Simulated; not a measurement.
# CuGe6: a trial structure relaxed, part 2 of 4

The task: take a trial cell of CuGe6 to zero force and stress.

DFT PBE, scalar-relativistic, plane waves, PAW. Earlier steps stand in the parts before.

### 3 Coarse relaxation

input.yaml reads:

```yaml
crystal:
  lattice:
    - [-3.49870319, 3.49870319, 3.49870319]
    - [3.49870319, -3.49870319, 3.49870319]
    - [3.49870319, 3.49870319, -3.49870319]
  atoms:
    - { symbol: Cu, position: [0.0, 0.0, 0.0] }
    - { symbol: Ge, position: [0.0, 0.29139286, 0.29139286] }
    - { symbol: Ge, position: [0.0, 0.70860714, 0.70860714] }
    - { symbol: Ge, position: [0.29139286, 0.0, 0.29139286] }
    - { symbol: Ge, position: [0.70860714, 0.0, 0.70860714] }
    - { symbol: Ge, position: [0.29139286, 0.29139286, 0.0] }
    - { symbol: Ge, position: [0.70860714, 0.70860714, 0.0] }
basis:
  ecutwfc: 420
kpoints:
  mp_grid: { grid: [4, 4, 4] }
hamiltonian:
  xc: pbe
scf:
  occupations: { method: gaussian, width: 0.1 }
  lower_state_search: "off"
output:
  forces: true
  stress: true
  eigenvalues: true
relax:
  adjacent_minimum: "off"
  f_tol: 0.04
  max_steps: 70
  cell: { stress_tol: 0.4 }
```

On the command line:

```sh
$ dft run input.yaml --threads 1 --pin off --max-ram 2048MiB --backend cpu --events-out ev --progress --plain --runs-dir out
```

The log of the run:

```text
Warning: RAYON_NUM_THREADS=1 ignored (pool sized by the plan → 1); use --threads N
Engine: dft, aarch64-unknown-linux-gnu
Pseudopotentials: kind: paw
Pseudopotential: Cu, paw, valence charge 19, recommended cutoff 420 eV (normal), Cu.paw
Pseudopotential: Ge, paw, valence charge 14, recommended cutoff 420 eV (normal), Ge.paw
Functional definition: PBE
  parameter kappa = 0.804
  parameter beta = 0.06672455060314922
  exchange = pbe_x(kappa = kappa, mu = beta*pi^2/3)
  correlation = pbe_c(beta = beta)
Crystal: 7 atoms, lattice volume = 171.309 Å³
Basis set: ecut = 420 eV, 3367 PW (Γ), exchange–correlation on 90×90×90 points (8 copies of the dense FFT grid, shifted against one another)
Bands: 62, of which v1, the nominal top of the filled ones, is band 52 counted from 1 (51 counted from 0)
Symmetry: 48 space group operations
Space group: Im-3m (ITA 229), of the structure as read, at distance tolerance 5.6e-5 Å
k-points: 8 of 64
Non-local potential: Cu, projectors of the file, l = 0: 3, l = 1: 2, l = 2: 3, l = 3: 1
Non-local potential: Ge, projectors of the file, l = 0: 2, l = 1: 2, l = 2: 3, l = 3: 1
PAW form: soft (Blöchl's): semilocal exchange-correlation on the pseudo side does not see the compensation charge
PAW one-centre angular grid: Cu, 590 points (default); XC on 64 Gauss nodes
PAW one-centre angular grid: Ge, 590 points (default); XC on 64 Gauss nodes
Initial density: superposition of atomic densities (neutral atoms: chi_scale 0, normalization atom), corrected by the library's trained network
Initial wavefunctions: pseudopotential atomic-orbital guess
Functional: x = pbe(κ = 0.804, μ = 0.2195149727645171), c = pbe(β = 0.06672455060314922)
SCF iter   1: F=—  HF=-32384.677200 eV  |F-HF|=—  |Δ(HF+E_count)|=         —  Δρ=1.86e-2  dr2=7.81e-1  ethr=1.77e-3  ⟨swp⟩=5.9  Hψ=1792  notcnv=0
preconditioner: auto → Resta (q_TF=auto, 2.506 Å⁻¹)  ε∞=2.8  [insulator: Δε(μ)=0.267 eV  Ē_g=20.413 eV  σ=0.100 eV  W_gap=0.77  n_scr=42 (ndim 8)  ℏωp=27.7 eV  f_vac=0.003  D(μ)=1.48/eV (n_scr^D=0)  ε∞_Penn≈2.8]
SCF iter   2: F=—  HF=-32384.655800 eV  |F-HF|=—  |Δ(HF+E_count)|=   2.14e-2  Δρ=2.26e-2  dr2=5.19e-1  ethr=7.58e-4  ⟨swp⟩=3.0  Hψ=1092  notcnv=0  defer=22
SCF iter   3: F=—  HF=-32384.532592 eV  |F-HF|=—  |Δ(HF+E_count)|=   1.23e-1  Δρ=2.30e-3  dr2=3.04e-2  ethr=5.04e-4  ⟨swp⟩=2.1  Hψ=1043  notcnv=0  defer=16
SCF iter   4: F=—  HF=-32384.526913 eV  |F-HF|=—  |Δ(HF+E_count)|=   5.68e-3  Δρ=1.45e-3  dr2=3.46e-3  ethr=2.95e-5  ⟨swp⟩=2.0  Hψ=603  notcnv=0  defer=16
SCF iter   5: F=—  HF=-32384.527164 eV  |F-HF|=—  |Δ(HF+E_count)|=   2.52e-4  Δρ=6.14e-4  dr2=7.48e-4  ethr=3.36e-6  ⟨swp⟩=2.0  Hψ=615  notcnv=0  defer=16
SCF iter   6: F=—  HF=-32384.527110 eV  |F-HF|=—  |Δ(HF+E_count)|=   5.43e-5  Δρ=4.01e-4  dr2=2.69e-4  ethr=7.26e-7  ⟨swp⟩=2.4  Hψ=728  notcnv=0  defer=16
SCF iter   7: F=—  HF=-32384.527083 eV  |F-HF|=—  |Δ(HF+E_count)|=   2.76e-5  Δρ=1.79e-4  dr2=4.72e-5  ethr=2.62e-7  ⟨swp⟩=2.0  Hψ=529  notcnv=0  defer=16
SCF iter   8: F=—  HF=-32384.527108 eV  |F-HF|=—  |Δ(HF+E_count)|=   2.55e-5  Δρ=1.93e-5  dr2=5.28e-7  ethr=4.58e-8  ⟨swp⟩=2.0  Hψ=610  notcnv=0  defer=16
SCF iter   9: F=-32384.527108 eV  HF=-32384.527108 eV  |F-HF|=2.47e-8  |Δ(HF+E_count)|=   4.20e-8  Δρ=4.18e-6  dr2=3.28e-8  ethr=9.71e-11  ⟨swp⟩=8.9  Hψ=2116  notcnv=0
SCF 1 converged in 9 iterations: F = -32384.527108 eV  dr2 = 3.28e-8
relax step   1: F+E_penalty+E_count = -32384.52710799 eV  Δ(F+E_penalty+E_count) = +0.000e0 eV  max|allowed force component| = 5.439e0 eV/Å  Δτ_max = 0.0000 Å  P = +19.326 GPa  Ω = 171.309 Å³  (9 SCF iters, dr2 threshold 1.00e-7 eV, accepted)
Crystal: 7 atoms, lattice volume = 180.531 Å³
Basis set: ecut = 420 eV, 3511 PW (Γ), exchange–correlation on 90×90×90 points (8 copies of the dense FFT grid, shifted against one another)
Initial density: handed on by an earlier stage of this run
Initial wavefunctions: those handed on with the density
iter 1 solved again at ethr=6.03e-4 eV; its pass at ethr=3.10e-3 eV (dr2=6.21e-1 eV) is discarded
SCF iter   1: F=—  HF=-32389.075148 eV  |F-HF|=—  |Δ(HF+E_count)|=         —  Δρ=1.60e-2  dr2=6.19e-1  ethr=6.03e-4  ⟨swp⟩=1.0  Hψ=2250  notcnv=0
preconditioner: auto → LDOS  [insulator: Δε(μ)=0.106 eV  Ē_g=19.675 eV  σ=0.100 eV  W_gap=0.53  n_scr=42 (ndim 8)  ℏωp=26.9 eV  f_vac=0.014  D(μ)=3.91/eV (n_scr^D=18)  ε∞_Penn≈2.9  β→1.0]
SCF iter   2: F=—  HF=-32389.014072 eV  |F-HF|=—  |Δ(HF+E_count)|=   6.11e-2  Δρ=3.60e-3  dr2=2.87e-2  ethr=6.01e-4  ⟨swp⟩=2.0  Hψ=678  notcnv=0
preconditioner: auto → Resta (q_TF=auto, 2.485 Å⁻¹)  ε∞=2.9  [insulator: Δε(μ)=0.248 eV  Ē_g=19.778 eV  σ=0.100 eV  W_gap=0.61  n_scr=42 (ndim 8)  ℏωp=26.9 eV  f_vac=0.008  D(μ)=5.25/eV (n_scr^D=42)  ε∞_Penn≈2.9  β→0.5]
SCF iter   3: F=—  HF=-32389.024092 eV  |F-HF|=—  |Δ(HF+E_count)|=   1.00e-2  Δρ=8.39e-3  dr2=8.92e-2  ethr=2.78e-5  ⟨swp⟩=2.0  Hψ=1028  notcnv=0  defer=7
SCF iter   4: F=—  HF=-32389.009067 eV  |F-HF|=—  |Δ(HF+E_count)|=   1.50e-2  Δρ=8.26e-4  dr2=4.95e-4  ethr=2.78e-5  ⟨swp⟩=2.0  Hψ=904  notcnv=0  defer=7
SCF iter   5: F=—  HF=-32389.009401 eV  |F-HF|=—  |Δ(HF+E_count)|=   3.35e-4  Δρ=2.87e-4  dr2=9.77e-5  ethr=4.80e-7  ⟨swp⟩=2.0  Hψ=944  notcnv=0  defer=5
SCF iter   6: F=—  HF=-32389.009399 eV  |F-HF|=—  |Δ(HF+E_count)|=   2.57e-6  Δρ=1.42e-4  dr2=2.37e-5  ethr=9.48e-8  ⟨swp⟩=2.0  Hψ=845  notcnv=0  defer=5
SCF iter   7: F=—  HF=-32389.009414 eV  |F-HF|=—  |Δ(HF+E_count)|=   1.51e-5  Δρ=4.26e-5  dr2=3.06e-6  ethr=2.30e-8  ⟨swp⟩=2.0  Hψ=605  notcnv=0  defer=5
SCF iter   8: F=-32389.009415 eV  HF=-32389.009415 eV  |F-HF|=1.36e-8  |Δ(HF+E_count)|=   7.94e-7  Δρ=5.39e-6  dr2=6.01e-8  ethr=6.80e-10  ⟨swp⟩=9.4  Hψ=2085  notcnv=0
SCF 2 converged in 8 iterations: F = -32389.009415 eV  dr2 = 6.01e-8
relax step   2: F+E_penalty+E_count = -32389.00941475 eV  Δ(F+E_penalty+E_count) = -4.482e0 eV  max|allowed force component| = 1.716e0 eV/Å  Δτ_max = 0.1995 Å  P = +1.154 GPa  Ω = 180.531 Å³  energy of the carried Pulay correction = -2.207e-3 eV  (8 SCF iters, dr2 threshold 7.00e-7 eV, accepted)
Crystal: 7 atoms, lattice volume = 158.537 Å³
Basis set: ecut = 420 eV, 3055 PW (Γ), exchange–correlation on 90×90×90 points (8 copies of the dense FFT grid, shifted against one another)
iter 1 solved again at ethr=7.93e-4 eV; its pass at ethr=3.10e-3 eV (dr2=8.17e-1 eV) is discarded
SCF iter   1: F=—  HF=-32388.065094 eV  |F-HF|=—  |Δ(HF+E_count)|=         —  Δρ=2.29e-2  dr2=8.36e-1  ethr=7.93e-4  ⟨swp⟩=1.2  Hψ=2250  notcnv=0
preconditioner: auto → Kerker (q_TF=auto, 2.539 Å⁻¹)  [metal: Δε(μ)=0.132 eV  Ē_g=20.286 eV  σ=0.100 eV  W_gap=0.50  n_scr=42 (ndim 8)  ℏωp=28.7 eV  f_vac=0.002  D(μ)=2.35/eV (n_scr^D=12)]
SCF iter   2: F=—  HF=-32387.985091 eV  |F-HF|=—  |Δ(HF+E_count)|=   8.00e-2  Δρ=1.03e-2  dr2=2.09e-1  ethr=7.93e-4  ⟨swp⟩=2.0  Hψ=648  notcnv=0
SCF iter   3: F=—  HF=-32387.954465 eV  |F-HF|=—  |Δ(HF+E_count)|=   3.06e-2  Δρ=7.58e-3  dr2=9.17e-2  ethr=2.03e-4  ⟨swp⟩=2.0  Hψ=709  notcnv=0  defer=6
SCF iter   4: F=—  HF=-32387.939014 eV  |F-HF|=—  |Δ(HF+E_count)|=   1.55e-2  Δρ=1.22e-3  dr2=3.08e-3  ethr=8.91e-5  ⟨swp⟩=2.0  Hψ=590  notcnv=0  defer=6
SCF iter   5: F=—  HF=-32387.939846 eV  |F-HF|=—  |Δ(HF+E_count)|=   8.32e-4  Δρ=4.57e-4  dr2=4.67e-4  ethr=2.99e-6  ⟨swp⟩=2.5  Hψ=803  notcnv=0  defer=12
SCF iter   6: F=—  HF=-32387.939987 eV  |F-HF|=—  |Δ(HF+E_count)|=   1.42e-4  Δρ=2.02e-4  dr2=1.04e-4  ethr=4.53e-7  ⟨swp⟩=2.0  Hψ=838  notcnv=0  defer=12
SCF iter   7: F=—  HF=-32387.939999 eV  |F-HF|=—  |Δ(HF+E_count)|=   1.18e-5  Δρ=1.34e-4  dr2=1.80e-5  ethr=1.01e-7  ⟨swp⟩=2.0  Hψ=850  notcnv=0  defer=12
SCF iter   8: F=—  HF=-32387.940003 eV  |F-HF|=—  |Δ(HF+E_count)|=   4.12e-6  Δρ=1.94e-5  dr2=8.41e-7  ethr=1.75e-8  ⟨swp⟩=3.0  Hψ=905  notcnv=0  defer=12
SCF iter   9: F=-32387.940004 eV  HF=-32387.940004 eV  |F-HF|=7.01e-8  |Δ(HF+E_count)|=   7.42e-7  Δρ=1.47e-5  dr2=3.93e-7  ethr=6.80e-10  ⟨swp⟩=9.2  Hψ=1919  notcnv=0
SCF 3 converged in 9 iterations: F = -32387.940004 eV  dr2 = 3.93e-7
relax step   3: F+E_penalty+E_count = -32387.94000394 eV  Δ(F+E_penalty+E_count) = +1.069e0 eV  max|allowed force component| = 4.373e0 eV/Å  Δτ_max = 0.1947 Å  P = +11.350 GPa  Ω = 158.537 Å³  energy of the carried Pulay correction = +3.261e-3 eV  (9 SCF iters, dr2 threshold 7.00e-7 eV, rejected (line search))
[... 16 lines left out ...]
relax step   4: F+E_penalty+E_count = -32389.42560938 eV  Δ(F+E_penalty+E_count) = -4.162e-1 eV  max|allowed force component| = 9.297e-1 eV/Å  Δτ_max = 0.0504 Å  P = +0.006 GPa  Ω = 179.551 Å³  energy of the carried Pulay correction = -1.978e-3 eV  (11 SCF iters, accepted)
[... 11 lines left out ...]
relax step   5: F+E_penalty+E_count = -32389.55529661 eV  Δ(F+E_penalty+E_count) = -1.297e-1 eV  max|allowed force component| = 5.448e-2 eV/Å  Δτ_max = 0.0436 Å  P = -0.195 GPa  Ω = 178.961 Å³  energy of the carried Pulay correction = -1.839e-3 eV  (7 SCF iters, dr2 threshold 7.00e-7 eV, accepted)
[... 10 lines left out ...]
relax step   6: F+E_penalty+E_count = -32389.55634069 eV  Δ(F+E_penalty+E_count) = -1.044e-3 eV  max|allowed force component| = 8.291e-4 eV/Å  Δτ_max = 0.0024 Å  P = +0.039 GPa  Ω = 178.098 Å³  energy of the carried Pulay correction = -1.636e-3 eV  (6 SCF iters, dr2 threshold 1.86e-7 eV, accepted)
Initial wavefunctions: pseudopotential atomic-orbital guess (no wavefunctions were taken with the density)
iter 1 solved again at ethr=2.18e-7 eV; its pass at ethr=3.10e-3 eV (dr2=2.24e-4 eV) is discarded
SCF iter   1: F=—  HF=-32389.514116 eV  |F-HF|=—  |Δ(HF+E_count)|=         —  Δρ=1.25e-3  dr2=9.67e-5  ethr=2.18e-7  ⟨swp⟩=3.0  Hψ=2852  notcnv=0
preconditioner: auto → LDOS  [insulator: Δε(μ)=0.164 eV  Ē_g=19.800 eV  σ=0.100 eV  W_gap=0.66  n_scr=42 (ndim 8)  ℏωp=27.1 eV  f_vac=0.014  D(μ)=2.18/eV (n_scr^D=12)  ε∞_Penn≈2.9  β→1.0]
SCF iter   2: F=—  HF=-32389.557325 eV  |F-HF|=—  |Δ(HF+E_count)|=   4.32e-2  Δρ=8.52e-5  dr2=3.04e-5  ethr=9.39e-8  ⟨swp⟩=2.6  Hψ=652  notcnv=0
SCF iter   3: F=—  HF=-32389.557299 eV  |F-HF|=—  |Δ(HF+E_count)|=   2.62e-5  Δρ=6.61e-5  dr2=6.46e-6  ethr=2.95e-8  ⟨swp⟩=2.0  Hψ=635  notcnv=0
SCF iter   4: F=—  HF=-32389.557371 eV  |F-HF|=—  |Δ(HF+E_count)|=   7.20e-5  Δρ=6.89e-5  dr2=6.49e-6  ethr=6.28e-9  ⟨swp⟩=2.0  Hψ=905  notcnv=0
SCF iter   5: F=—  HF=-32389.557371 eV  |F-HF|=—  |Δ(HF+E_count)|=   7.90e-7  Δρ=1.29e-5  dr2=4.46e-7  ethr=6.28e-9  ⟨swp⟩=2.0  Hψ=890  notcnv=0
SCF iter   6: F=—  HF=-32389.557371 eV  |F-HF|=—  |Δ(HF+E_count)|=   3.09e-8  Δρ=7.20e-6  dr2=5.30e-8  ethr=4.33e-10  ⟨swp⟩=2.0  Hψ=908  notcnv=0
SCF iter   7: F=-32389.557371 eV  HF=-32389.557371 eV  |F-HF|=5.24e-10  |Δ(HF+E_count)|=  3.57e-10  Δρ=1.09e-6  dr2=1.74e-9  ethr=4.35e-12  ⟨swp⟩=3.2  Hψ=1908  notcnv=0
SCF 7 converged in 7 iterations: F = -32389.557371 eV  dr2 = 1.74e-9
relax step   7: F+E_penalty+E_count = -32389.55737145 eV  Δ(F+E_penalty+E_count) = -1.031e-3 eV  max|allowed force component| = 8.689e-4 eV/Å  Δτ_max = 0.0000 Å  P = +0.030 GPa  Ω = 178.098 Å³  stress off target by 2.98e-2 GPa  SCF on the basis re-selected at this cell (its energy is not comparable with the rows above)  (7 SCF iters)
basis re-selected at this cell: Δ(F+E_penalty+E_count) = -1.031e-3 eV, ΔP = -0.009 GPa vs the last step (what re-selecting the basis moved, of the pressure what is left beyond the Pulay correction that the steps carried, after the strain that the cell walked since its last selection, with what the two solves' SCF thresholds leave and, on support functions, any second-order correction that the steps lacked; it is no measure of the basis error at this ecutwfc). This SCF's stress stands 2.98e-2 GPa from its target on what of the cell is left free (relax.cell.stress_tol is 4.00e-1 GPa) and its largest allowed force component is 8.69e-4 eV/Å (relax.f_tol is 4.00e-2 eV/Å): within both
SCF converged after 7 iterations
Free energy (F): -32389.557371 eV
Harris-Foulkes:  -32389.557371 eV  (|F-HF|=5.24e-10)
Internal energy: -32389.546719 eV  (E = F + TS)
E sigma→0 (E₀):  -32389.552045 eV
Entropy (-TS):   -0.010652 eV (-1.522 meV/atom)
Fermi energy:    6.971474 eV
--- Per-component energies (eV) ---
  E_band       = -1596.843372
  E_kinetic    = 952.574756
  E_local      = -21964.405642  (includes V_loc(G=0)·N_el)
  E_nonlocal   = 2878.633762
  E_hartree    = 9657.772326
  E_xc         = -536.798654
  E_vxc        = -493.919257  (∫ρ·V_xc dr)
  E_paw        = -13758.021967  (= ΣΔE_a)
  E_vpaw       = -2285.273896  (= ΣTr[D̂ρ^β])
  E_aug_tail   = 0.001987  (compensation charges beyond the density's cutoff)
  E_ewald      = -9619.303286
  E_smearing   = -0.010652  (= −TS)
  E_closure    = -0.000000  (closes the sum)
  Σ components = -32389.557371   (vs F -32389.557371, Δ=0.00e0)
--- Forces (eV/Å), atoms counted from 1 ---
  atom   1  Cu     0.00000000    -0.00000000    -0.00000000
  atom   2  Ge     0.00086895     0.00000000     0.00000000
  atom   3  Ge    -0.00086895     0.00000000    -0.00000000
  atom   4  Ge    -0.00000000     0.00086895    -0.00000000
  atom   5  Ge     0.00000000    -0.00086895     0.00000000
  atom   6  Ge     0.00000000     0.00000000     0.00086895
  atom   7  Ge    -0.00000000     0.00000000    -0.00086895
  max |Σ_I F_I| component: 2.52e-17 eV/Å
--- Stress (GPa, compression-positive) ---
        0.029846      -0.000000      -0.000000
       -0.000000       0.029846       0.000000
        0.000000       0.000000       0.029846
  P = ⅓ Tr σ = 0.0298 GPa (0.298 kbar)
--- Band table (eV; the first three rows and the last of 8) ---
  k-point 0: bands = ["-106.9480", "-64.3198", "-64.3198", "-64.3198", "-18.0484", "-18.0305", "-18.0305", "-17.9179", "-17.9179", "-17.9172", "-17.9172", "-17.9172", "-17.9166", "-17.9166", "-17.9166", "-17.9123", "-17.9123", "-17.9123", "-17.8999", "-17.8990", "-17.8959", "-17.8959", "-17.8948", "-17.8948", "-17.8948", "-17.8077", "-17.8077", "-17.8077", "-17.7813", "-17.7813", "-17.7813", "-17.7233", "-17.7233", "-17.7233", "-4.3275", "-1.8197", "-1.8197", "0.1003", "0.1003", "0.1003", "1.3379", "2.3201", "2.3201", "2.6220", "2.6220", "2.6220", "4.9049", "4.9049", "4.9049", "6.3360", "6.3360", "6.3360", "7.6940", "7.6940", "7.6940", "8.5293", "8.5293", "10.9814", "11.8376", "11.8376", "11.8376", "11.8727"]
  k-point 1: bands = ["-106.9480", "-64.3198", "-64.3198", "-64.3198", "-18.0433", "-18.0314", "-18.0311", "-17.9241", "-17.9208", "-17.9183", "-17.9180", "-17.9169", "-17.9165", "-17.9135", "-17.9120", "-17.9112", "-17.9110", "-17.9092", "-17.9039", "-17.8975", "-17.8974", "-17.8971", "-17.8960", "-17.8958", "-17.8925", "-17.8045", "-17.8023", "-17.8005", "-17.7873", "-17.7855", "-17.7839", "-17.7280", "-17.7231", "-17.7225", "-4.0303", "-2.1679", "-2.0220", "-0.8227", "0.0188", "0.3837", "2.1479", "2.5401", "2.5894", "2.6623", "2.7003", "2.8260", "4.5829", "4.9958", "5.3764", "5.9087", "6.3251", "6.8811", "7.3442", "7.6110", "7.9383", "8.4172", "8.8305", "10.6455", "10.7072", "10.7174", "11.1567", "11.5588"]
  k-point 2: bands = ["-106.9480", "-64.3198", "-64.3198", "-64.3198", "-18.0367", "-18.0332", "-18.0323", "-17.9293", "-17.9227", "-17.9194", "-17.9170", "-17.9159", "-17.9153", "-17.9148", "-17.9120", "-17.9101", "-17.9091", "-17.9069", "-17.9021", "-17.9006", "-17.8983", "-17.8970", "-17.8964", "-17.8953", "-17.8910", "-17.7980", "-17.7938", "-17.7938", "-17.7931", "-17.7931", "-17.7905", "-17.7330", "-17.7229", "-17.7218", "-3.3088", "-3.0564", "-2.1816", "-1.1958", "-0.0567", "0.5935", "2.1751", "2.4594", "2.6183", "2.6952", "3.8566", "3.8939", "3.9932", "4.4104", "5.1637", "6.1377", "6.5843", "6.6901", "7.3469", "7.9525", "8.0854", "9.0415", "9.3943", "9.5587", "9.5660", "10.3207", "10.3426", "10.6679"]
  k-point 7: bands = ["-106.9480", "-64.3198", "-64.3198", "-64.3198", "-18.0469", "-18.0313", "-18.0313", "-17.9207", "-17.9207", "-17.9207", "-17.9155", "-17.9155", "-17.9155", "-17.9146", "-17.9146", "-17.9121", "-17.9121", "-17.9121", "-17.9071", "-17.9052", "-17.8932", "-17.8932", "-17.8923", "-17.8923", "-17.8923", "-17.8076", "-17.8076", "-17.8076", "-17.7813", "-17.7813", "-17.7813", "-17.7232", "-17.7232", "-17.7232", "-3.2149", "-2.6140", "-2.6140", "-0.3141", "-0.3141", "-0.3141", "1.9477", "2.2786", "2.2786", "2.6864", "2.6864", "2.6864", "5.1428", "5.1428", "5.1428", "7.5007", "7.5007", "7.5007", "8.7055", "8.7055", "8.9534", "8.9534", "8.9534", "10.3669", "10.3669", "10.3669", "11.0750", "11.0750"]
--- Relaxed structure (6 steps of the walk, 5 accepted, 1 SCFs on fresh bases) ---
  F+E_penalty+E_count = -32389.55737145 eV   max|allowed force component| = 8.689e-4 eV/Å   (the final SCF, on the basis selected at the relaxed cell)
  cell:  # Å, volume = 178.0975 Å³
    - [-3.544317549318927, 3.544317549318927, 3.544317549318927]
    - [3.544317549318927, -3.544317549318927, 3.544317549318927]
    - [3.544317549318927, 3.544317549318927, -3.544317549318927]
  atoms:
    - { symbol: Cu, position: [-2.8332513616310295e-19, 5.666502723262058e-19, 8.499754084893089e-19] }
    - { symbol: Ge, position: [-2.833251361631028e-19, 0.3336848356674523, 0.3336848356674523] }
    - { symbol: Ge, position: [-2.833251361631025e-19, 0.666315164332548, 0.666315164332548] }
    - { symbol: Ge, position: [0.3336848356674523, 5.666502723262059e-19, 0.3336848356674523] }
    - { symbol: Ge, position: [0.666315164332548, 5.666502723262058e-19, 0.666315164332548] }
    - { symbol: Ge, position: [0.3336848356674523, 0.3336848356674523, 8.499754084893091e-19] }
    - { symbol: Ge, position: [0.666315164332548, 0.666315164332548, 8.499754084893093e-19] }
```

It took 43 s on 1 thread of Arm Neoverse V2, shared host; peak memory 0.47 GiB.

Relaxation path:

| step | energy from step 1 (eV/cell) | largest force component (eV/Å) | pressure (GPa) | volume (Å³) |
| --- | --- | --- | --- | --- |
| 1 | 0.0000 | 5.4387 | 19.33 | 171.31 |
| 2 | -4.4823 | 1.7157 | 1.15 | 180.53 |
| 3 | -3.4129 | 4.3729 | 11.35 | 158.54 |
| 4 | -4.8985 | 0.9297 | 0.01 | 179.55 |
| 5 | -5.0282 | 0.0545 | -0.20 | 178.96 |
| 6 | -5.0292 | 0.0008 | 0.04 | 178.10 |
| 7 | -5.0303 | 0.0009 | 0.03 | 178.10 |

Step 1 is the start. Step 7 repeats the geometry before it on a plane-wave basis chosen anew for that cell, so its energy need not be comparable with the rows above. Step 3 was tried and not accepted.

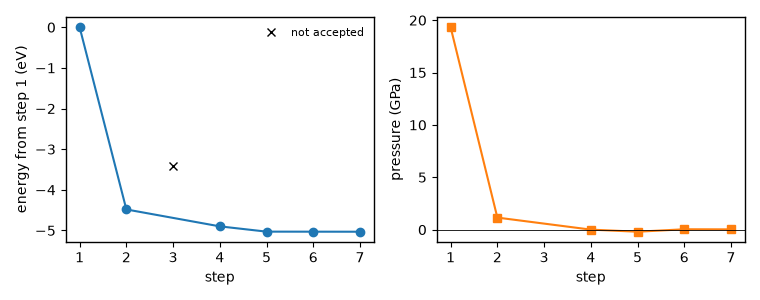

Energy and pressure along the relaxation.

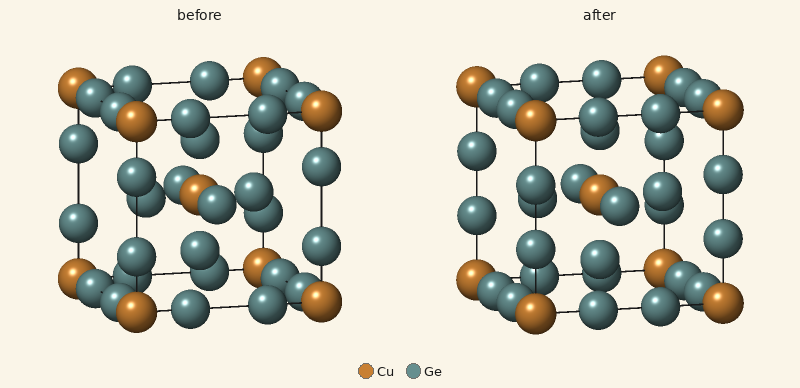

Before and after, at one scale.

Lengths and angles in the start's conventional setting:

|  | before | after | change |
| --- | --- | --- | --- |
| a (Å) | 6.997 | 7.089 | +1.3 % |
| b (Å) | 6.997 | 7.089 | +1.3 % |
| c (Å) | 6.997 | 7.089 | +1.3 % |
| volume (Å³/atom) | 24.47 | 25.44 | +4.0 % |
| shortest distance (Å) | 2.039 | 2.358 | +15.6 % |
| space group (0.01 Å) | Im-3m | Im-3m | same |

Forces and stress were held to the start's 48 operations: a distortion of lower symmetry was not tested.

[end of part 2 of 4]
